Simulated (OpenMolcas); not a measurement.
**Multiconfigurational calculation, with input and output: Ni⁴⁺**

System: Ni⁴⁺, among 2 point charges of −2 e at 2.13 Å, linear (D∞h), whose field is part of the energies.
Method: state-averaged SS-CASPT2, IPEA shift 0.25, imaginary shift 0.1 hartree, closed shells 3s 3p correlated, active space 6 electrons in the shell 3d, basis ANO-RCC-VDZP, DKH2 scalar Hamiltonian, spin-orbit coupling by RASSI with atomic mean-field integrals (OpenMolcas).

**Input**
```
&GATEWAY
Coord
1

Ni 0.0 0.0 0.0
Basis=ANO-RCC-VDZP
Group=XYZ
NoMove
AngMom=0.0 0.0 0.0
AMFI
XField
1 Angstrom 0
0.000000 0.000000 2.130000 -2.000000
&SEWARD
&RASSCF
FileOrb=start.orb
Symmetry=1
Spin=5
nActEl=6 0 0
Inactive=3 6
Ras2=5 0
CIRoot=5 5 1
SDav=5
CIMx=300
Iter=120 100
PrWF=0.3
OrbListing=Nothing
MaxOrb=0
>>> COPY $Project.JobIph JOB001
&RASSCF
FileOrb=start.orb
Symmetry=1
Spin=3
nActEl=6 0 0
Inactive=3 6
Ras2=5 0
CIRoot=45 45 1
SDav=45
CIMx=300
Iter=120 100
PrWF=0.3
OrbListing=Nothing
MaxOrb=0
>>> COPY $Project.JobIph JOB002
&RASSCF
FileOrb=start.orb
Symmetry=1
Spin=1
nActEl=6 0 0
Inactive=3 6
Ras2=5 0
CIRoot=50 50 1
SDav=50
CIMx=300
Iter=120 100
PrWF=0.3
OrbListing=Nothing
MaxOrb=0
>>> COPY $Project.JobIph JOB003
&RASSI
NrOfJobIphs=3 5 45 50
1 2 3 4 5
1 2 3 4 5 6 7 8 9 10 11 12 13 14 15 16 17 18 19 20 21 22 23 24 25 26 27
28 29 30 31 32 33 34 35 36 37 38 39 40 41 42 43 44 45
1 2 3 4 5 6 7 8 9 10 11 12 13 14 15 16 17 18 19 20 21 22 23 24 25 26 27
28 29 30 31 32 33 34 35 36 37 38 39 40 41 42 43 44 45 46 47 48 49 50
IphNames
JOB001
JOB002
JOB003
EJob
SpinOrbit
DIPRint=1.0
SOCoupling=1000.0
Subsets=2
Property=9
'ANGMOM' 1 'ANGMOM' 2 'ANGMOM' 3 'MLTPL  1' 1 'MLTPL  1' 2 'MLTPL  1' 3
'AMFI' 1 'AMFI' 2 'AMFI' 3
SOProperty=3
'ANGMOM' 1 'ANGMOM' 2 'ANGMOM' 3
>>> COPY JOB001 $Project.JobIph
&CASPT2
Multistate=5 1 2 3 4 5
NoMult
Frozen=2 3
IPEA=0.25
Imaginary=0.1
MaxIter=60
WThr=0.0 0.3 0.05
PrWF=0.5
NoMix
>>> COPY JOB002 $Project.JobIph
&CASPT2
Multistate=45 1 2 3 4 5 6 7 8 9 10 11 12 13 14 15 16 17 18 19 20 21 22
23 24 25 26 27 28 29 30 31 32 33 34 35 36 37 38 39 40 41 42 43 44 45
NoMult
Frozen=2 3
IPEA=0.25
Imaginary=0.1
MaxIter=60
WThr=0.0 0.3 0.05
PrWF=0.5
NoMix
>>> COPY JOB003 $Project.JobIph
&CASPT2
Multistate=50 1 2 3 4 5 6 7 8 9 10 11 12 13 14 15 16 17 18 19 20 21 22
23 24 25 26 27 28 29 30 31 32 33 34 35 36 37 38 39 40 41 42 43 44 45 46
47 48 49 50
NoMult
Frozen=2 3
IPEA=0.25
Imaginary=0.1
MaxIter=60
WThr=0.0 0.3 0.05
PrWF=0.5
NoMix
```

The file start.orb holds starting orbitals from an earlier step. A driver script formed the levels outside the program, from RASSI's spin-orbit matrix and the CASPT2 energies (for multi-state variants, the effective Hamiltonian), averaged over the components of each term or state. The log and the time are those of the CASPT2 step.

Hardware: 1 thread of Arm Neoverse V2, 128 GiB of memory available, shared host.

Run as:
```bash
OMP_NUM_THREADS=1 MOLCAS_MEM=1689 MOLCAS_PROJECT=a pymolcas a.inp > a.log  # once for each step of the input, in one work folder
```

**The program's output (extracts)**
```
--- CASPT2 ---
Orbital specifications:
      -----------------------

      Symmetry species                           1   2
                                                ag  au
      Frozen orbitals                            2   3
      Inactive orbitals                          1   3
      Active orbitals                            5   0
      Secondary orbitals                         7  13
      Deleted orbitals                           0   0
      Number of basis functions                 15  19
Type of calculation                        SS-CASPT2
      Fock operator                              state-specific
      IPEA shift                                 0.25
      Real shift                                 0.00
      Imaginary shift                            0.10
      The input orbitals will be transformed to quasi-canonical
Reference energy:       -1518.9951941933
      E2 (Non-variational):      -0.2948728902
      Shift correction:          -0.0000515881
      E2 (Variational):          -0.2949244783
      Total energy:           -1519.2901186716
      Residual norm:              0.0000007254
      Reference weight:           0.96508
      Contributions to the CASPT2 correlation energy
      Active & Virtual Only:         -0.0846841162
      One Inactive Excited:          -0.1469869289
      Two Inactive Excited:          -0.0632018451
Reference energy:       -1518.9951941933
      E2 (Non-variational):      -0.2948729544
      Shift correction:          -0.0000515883
      E2 (Variational):          -0.2949245427
      Total energy:           -1519.2901187360
      Residual norm:              0.0000007254
      Reference weight:           0.96508
      Contributions to the CASPT2 correlation energy
      Active & Virtual Only:         -0.0846841618
      One Inactive Excited:          -0.1469869475
      Two Inactive Excited:          -0.0632018451
::    CASPT2 Root  1     Total energy:  -1519.29011867
::    CASPT2 Root  2     Total energy:  -1519.29011874
::    CASPT2 Root  3     Total energy:  -1519.26550362
::    CASPT2 Root  4     Total energy:  -1519.26550362
::    CASPT2 Root  5     Total energy:  -1519.25336678
--- CASPT2 ---
Orbital specifications:
      -----------------------

      Symmetry species                           1   2
                                                ag  au
      Frozen orbitals                            2   3
      Inactive orbitals                          1   3
      Active orbitals                            5   0
      Secondary orbitals                         7  13
      Deleted orbitals                           0   0
      Number of basis functions                 15  19
Type of calculation                        SS-CASPT2
      Fock operator                              state-specific
      IPEA shift                                 0.25
      Real shift                                 0.00
      Imaginary shift                            0.10
      The input orbitals will be transformed to quasi-canonical
Reference energy:       -1518.8547491430
      E2 (Non-variational):      -0.2989424117
      Shift correction:          -0.0000518150
      E2 (Variational):          -0.2989942267
      Total energy:           -1519.1537433697
      Residual norm:              0.0000002144
      Reference weight:           0.96458
      Contributions to the CASPT2 correlation energy
      Active & Virtual Only:         -0.0838053908
      One Inactive Excited:          -0.1578015200
      Two Inactive Excited:          -0.0573355009
Reference energy:       -1518.8543881768
      E2 (Non-variational):      -0.2992121276
      Shift correction:          -0.0000522158
      E2 (Variational):          -0.2992643434
      Total energy:           -1519.1536525202
      Residual norm:              0.0000002289
      Reference weight:           0.96448
      Contributions to the CASPT2 correlation energy
      Active & Virtual Only:         -0.0838560495
      One Inactive Excited:          -0.1578376261
      Two Inactive Excited:          -0.0575184521
::    CASPT2 Root  1     Total energy:  -1519.15374337
::    CASPT2 Root  2     Total energy:  -1519.15365252
::    CASPT2 Root  3     Total energy:  -1519.15365252
::    CASPT2 Root  4     Total energy:  -1519.15213064
::    CASPT2 Root  5     Total energy:  -1519.15205449
::    CASPT2 Root  6     Total energy:  -1519.15440761
::    CASPT2 Root  7     Total energy:  -1519.15440785
::    CASPT2 Root  8     Total energy:  -1519.14982251
::    CASPT2 Root  9     Total energy:  -1519.14984158
::    CASPT2 Root 10     Total energy:  -1519.13921427
::    CASPT2 Root 11     Total energy:  -1519.13921427
::    CASPT2 Root 12     Total energy:  -1519.15301937
::    CASPT2 Root 13     Total energy:  -1519.15035989
::    CASPT2 Root 14     Total energy:  -1519.15035989
::    CASPT2 Root 15     Total energy:  -1519.13931060
::    CASPT2 Root 16     Total energy:  -1519.13930659
::    CASPT2 Root 17     Total energy:  -1519.13851489
::    CASPT2 Root 18     Total energy:  -1519.13851446
::    CASPT2 Root 19     Total energy:  -1519.13569084
::    CASPT2 Root 20     Total energy:  -1519.13569084
::    CASPT2 Root 21     Total energy:  -1519.13282198
::    CASPT2 Root 22     Total energy:  -1519.11965438
::    CASPT2 Root 23     Total energy:  -1519.11778559
::    CASPT2 Root 24     Total energy:  -1519.11778559
::    CASPT2 Root 25     Total energy:  -1519.11564656
::    CASPT2 Root 26     Total energy:  -1519.11562910
::    CASPT2 Root 27     Total energy:  -1519.11196462
::    CASPT2 Root 28     Total energy:  -1519.11196410
::    CASPT2 Root 29     Total energy:  -1519.10795104
::    CASPT2 Root 30     Total energy:  -1519.10799157
--- CASPT2 ---
Orbital specifications:
      -----------------------

      Symmetry species                           1   2
                                                ag  au
      Frozen orbitals                            2   3
      Inactive orbitals                          1   3
      Active orbitals                            5   0
      Secondary orbitals                         7  13
      Deleted orbitals                           0   0
      Number of basis functions                 15  19
Type of calculation                        SS-CASPT2
      Fock operator                              state-specific
      IPEA shift                                 0.25
      Real shift                                 0.00
      Imaginary shift                            0.10
      The input orbitals will be transformed to quasi-canonical
Reference energy:       -1518.7936635813
      E2 (Non-variational):      -0.3002312278
      Shift correction:          -0.0000531159
      E2 (Variational):          -0.3002843437
      Total energy:           -1519.0939479250
      Residual norm:              0.0000001484
      Reference weight:           0.96430
      Contributions to the CASPT2 correlation energy
      Active & Virtual Only:         -0.0835646559
      One Inactive Excited:          -0.1616366096
      Two Inactive Excited:          -0.0550299624
Reference energy:       -1518.7929126224
      E2 (Non-variational):      -0.3002277643
      Shift correction:          -0.0000529329
      E2 (Variational):          -0.3002806972
      Total energy:           -1519.0931933196
      Residual norm:              0.0000001549
      Reference weight:           0.96433
      Contributions to the CASPT2 correlation energy
      Active & Virtual Only:         -0.0833796669
      One Inactive Excited:          -0.1619981163
      Two Inactive Excited:          -0.0548499812
::    CASPT2 Root  1     Total energy:  -1519.09394793
::    CASPT2 Root  2     Total energy:  -1519.09319332
::    CASPT2 Root  3     Total energy:  -1519.09319332
::    CASPT2 Root  4     Total energy:  -1519.08950797
::    CASPT2 Root  5     Total energy:  -1519.08950615
::    CASPT2 Root  6     Total energy:  -1519.08720561
::    CASPT2 Root  7     Total energy:  -1519.08720671
::    CASPT2 Root  8     Total energy:  -1519.08369585
::    CASPT2 Root  9     Total energy:  -1519.08373440
::    CASPT2 Root 10     Total energy:  -1519.08023892
::    CASPT2 Root 11     Total energy:  -1519.08023683
::    CASPT2 Root 12     Total energy:  -1519.07268690
::    CASPT2 Root 13     Total energy:  -1519.07268690
::    CASPT2 Root 14     Total energy:  -1519.07745450
::    CASPT2 Root 15     Total energy:  -1519.07745461
::    CASPT2 Root 16     Total energy:  -1519.07449161
::    CASPT2 Root 17     Total energy:  -1519.07451163
::    CASPT2 Root 18     Total energy:  -1519.07719003
::    CASPT2 Root 19     Total energy:  -1519.07719003
::    CASPT2 Root 20     Total energy:  -1519.07673324
::    CASPT2 Root 21     Total energy:  -1519.06037691
::    CASPT2 Root 22     Total energy:  -1519.06037691
::    CASPT2 Root 23     Total energy:  -1519.06847256
::    CASPT2 Root 24     Total energy:  -1519.05188023
::    CASPT2 Root 25     Total energy:  -1519.05188024
::    CASPT2 Root 26     Total energy:  -1519.03722439
::    CASPT2 Root 27     Total energy:  -1519.04223261
::    CASPT2 Root 28     Total energy:  -1519.04223261
::    CASPT2 Root 29     Total energy:  -1519.01671384
::    CASPT2 Root 30     Total energy:  -1519.00939337
```

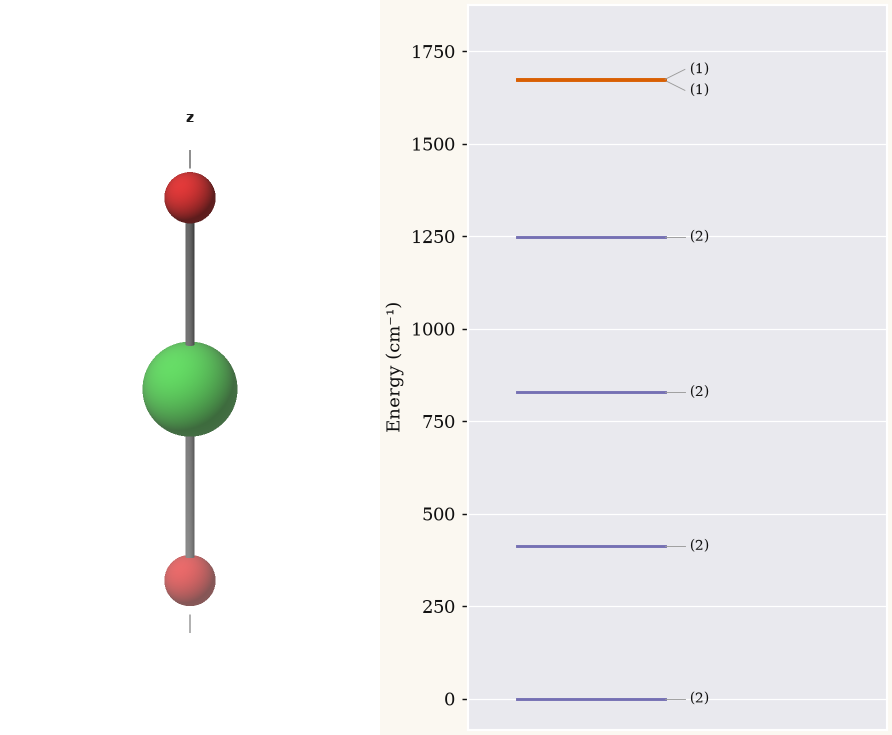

Ni⁴⁺ (3d⁶) among 2 point charges of −2 e at 2.13 Å, arranged as: linear (D∞h), with its levels. Labels give the representation in O, Td, D4 or D3 as the site allows (double group for half-integer spin) where it could be assigned and, in brackets, the degeneracy; spin-free states, where drawn, share the zero of the spin-orbit levels. The ground level is doubly degenerate, 100 % from states of spin multiplicity 5. Its principal g values are 0.00, 0.00 and 12.00, easy-axis. The next level lies at 412 cm⁻¹.

**Summary**

| quantity | value |
| --- | --- |
| outcome | converged |
| energy of the lowest spin-free term | −1519.29012 hartree |
| energy of the lowest spin-orbit level | −1519.29445 hartree |
| CASPT2 correlation energy | −0.2949 hartree |
| largest spread among components of a term | 16.7 cm⁻¹ |
| lowest reference weight | 0.956 |
| wall time | 4.9 s |

**Remarks**

Limits: point charges lack covalency, field too small at true ligand charges; small active space favours high spin, ground spin may be wrong.
